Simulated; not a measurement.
# AlH3 (triplet): trial inputs and their diagnosis at distance Al1–H2 = 1.766 Å

1 input is run for AlH3 (triplet) as typed; the log has to tell whether the result can be used and what must change.

The runs use an electronic-structure code, Gaussian basis; the settings change from run to run.

16 further runs of the same task are left out: 12 that didn't finish, 4 set aside as unsound or not needed.

### 1 What is computed

The geometry derives from a PBE0/def2-TZVP stationary point (not a proven minimum). One bond is set to the value named and the two fragments are kept rigid.

4 atoms, charge 0, spin multiplicity 3.

Atoms are counted from 1 here; the program's logs count them from 0.

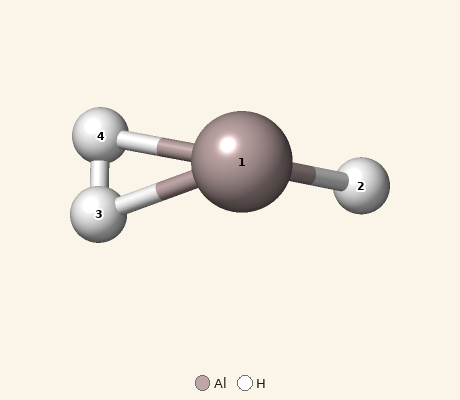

The geometry (aluminium light grey, hydrogen white); atoms are numbered from 1 in the order of the file.

### 2 Attempt 1

File in.yaml:

```yaml
crystal:
  periodic: [false, false, false]
  atoms:
    - {symbol: Al, position_ang: [0.000000, -1.477606, -0.774601]}
    - {symbol: H, position_ang: [0.000000, -1.527606, -0.824601]}
    - {symbol: H, position_ang: [0.420650, -0.304379, 1.659446]}
    - {symbol: H, position_ang: [-0.420650, -0.304379, 1.659446]}
basis:
  gaussian: {orbitals: cc-pVDZ}
magnetization: {spin_polarized: false, initial_magnetization: 2}
correlation: {method: sc_nevpt2, electrons: outside_noble_gas, active_space: {window: {electrons: 6, orbitals: 8}, states: [{multiplicity: 3, weights: [1, 1]}], root: 0}}
accuracy: high
scf: {lower_state_search: off}
```

Started as:

```bash
> dft run in.yaml --threads 1 --pin off --events-out ev --progress --plain --max-ram 2393MiB
```

Log:

```text
Functional definition: HF
  name "HF"
  cite "Fock, Z. Phys. 61, 126 (1930) doi:10.1007/BF01340294"
  parent pbe
  exchange = exact_x
  correlation = 0
these checks for a lower state are left out or cut short: stability, starts, cluster_reference, orbital_swaps, neighbouring_geometries, increment
593 factors; integrals over basis functions are off by at most 3.7e-9 eV
mean field evaluation 1: about -4863.6652 eV, gradient 1.1e1 eV
mean field evaluation 2: about -4863.6914 eV, gradient 1.1e1 eV
mean field evaluation 4: about -4864.4604 eV, gradient 5.3e-1 eV
mean field evaluation 8: about -4864.4935 eV, gradient 6.6e-3 eV
mean field evaluation 16: about -4864.4917 eV, gradient 2.4e-8 eV
mean field -4864.49166130 eV, -178.7667712819 hartree, gradient 4.2e-8 eV, S^2 2.000000; 0 other end points of the search recorded, 0 dependent functions left out
reference -4864.49166130 eV, -178.7667712819 hartree; 9, 7 occupied and 24, 26 virtual orbitals, 593 factors
state -4865.91639124 eV, -178.8191291414 hartree
state -4865.61289407 eV, -178.8079758263 hartree
state -4865.91639124 eV, -178.8191291414 hartree; corrected -4866.86266369 eV, -178.8539040128 hartree
state -4865.61289407 eV, -178.8079758263 hartree; corrected -4866.68505683 eV, -178.8473770810 hartree
Total energy: -4866.86266369 eV, -178.8539040128 hartree
Checks for a lower state left out: stability, starts, cluster_reference, orbital_swaps, neighbouring_geometries, increment
```

It took 8.5 s on 1 thread of Arm Neoverse V1, shared host.

Diagnosis: The run converged, which proves nothing about the input. One atom lies on top of another. The shortest distance is 0.07 Å, against 0.84 Å in the geometry of step 1. Its energy belongs to another geometry. Cure: restore its position.

### 3 Summary

```
attempt                level      ended                            cause   time
      1  NEVPT2(6,8)/cc-pVDZ  converged  one atom lies on top of another  8.5 s
```

1 converged. The input that converges on a wrong geometry or spin is the dangerous one: no error points at it, so geometry and ⟨S²⟩ have to be checked.
